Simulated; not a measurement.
# Run report: AlH3SeO2, single-point calculation

System: AlH3SeO2.
Method: RKS r2SCAN-D4/def2-TZVPP.

The geometry comes from this level: PBE0-D4/def2-TZVP.

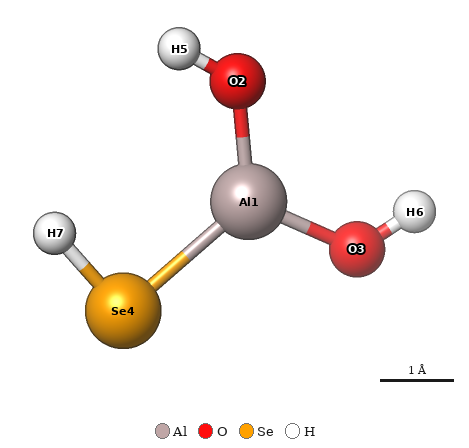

Figure 1. The input geometry (ball-and-stick view, seen at a tilt; atoms are numbered from 1 in the order of the input). Sticks mark near contacts.

Input file:
```yaml
crystal:
  periodic: [false, false, false]
  atoms:
    - {symbol: Al, position_ang: [0.154205, -0.725457, 0.075939]}
    - {symbol: O, position_ang: [0.996205, -0.585381, 1.533612]}
    - {symbol: O, position_ang: [0.998705, -0.901182, -1.371659]}
    - {symbol: Se, position_ang: [-2.145991, -0.696083, -0.116176]}
    - {symbol: H, position_ang: [0.593715, -0.484411, 2.393344]}
    - {symbol: H, position_ang: [1.952714, -0.927643, -1.422372]}
    - {symbol: H, position_ang: [-2.301828, -0.531897, 1.335647]}
basis:
  gaussian: {orbitals: def2-TZVPP}
hamiltonian: {xc: r2scan, dispersion: d4}
```

Run as:
```bash
dft run in.yaml --threads 8 --pin off --events-out ev --progress --plain --max-ram 19148MiB
```

Log:
```
Functional definition: r2SCAN
  name "r2SCAN"
  cite "Furness, Kaplan, Ning, Perdew & Sun, J. Phys. Chem. Lett. 11, 8208 (2020) doi:10.1021/acs.jpclett.0c02405"
  cite "Furness, Kaplan, Ning, Perdew & Sun, J. Phys. Chem. Lett. 11, 9248 (2020) doi:10.1021/acs.jpclett.0c03077"
  parent r2scan
  parameter k0 = 0.174
  parameter k1 = 0.065
  parameter a1 = 4.9479
  exchange = r2scan_x(k0 = k0, k1 = k1, a1 = a1)
  correlation = r2scan_c
1135 factors; their error is unknown
mean field evaluation 1: about -76081.0877 eV, gradient 8.7e1 eV
mean field evaluation 2: about -76030.0758 eV, gradient 1.8e2 eV
mean field evaluation 4: about -76093.0464 eV, gradient 9.8e0 eV
mean field evaluation 8: about -76093.2349 eV, gradient 1.1e-1 eV
mean field evaluation 16: about -76093.1992 eV, gradient 4.6e-4 eV
mean field -76093.19919885 eV, -2796.3734927349 hartree, gradient 5.6e-5 eV, S^2 0.000000; 0 other end points of the search recorded, 0 dependent functions left out
reference -76093.19921050 eV, -2796.3734931629 hartree; 33, 33 occupied and 161, 161 virtual orbitals, 1135 factors
Total energy: -76093.23163692 eV, -2796.3746848118 hartree
```

Summary:

| quantity | value |
| --- | --- |
| outcome | converged |
| total energy | −76093.2316 eV |
| mean-field energy | −76093.1992 eV |
| dispersion energy | −0.0324 eV |
| SCF solution under orbital rotations | stable |
| hardware | 8 threads of Arm Neoverse V2, 23 GiB of memory available, shared host |
| wall time | 1.8 s (CPU time 11 s) |
| peak memory | 0.51 GiB |
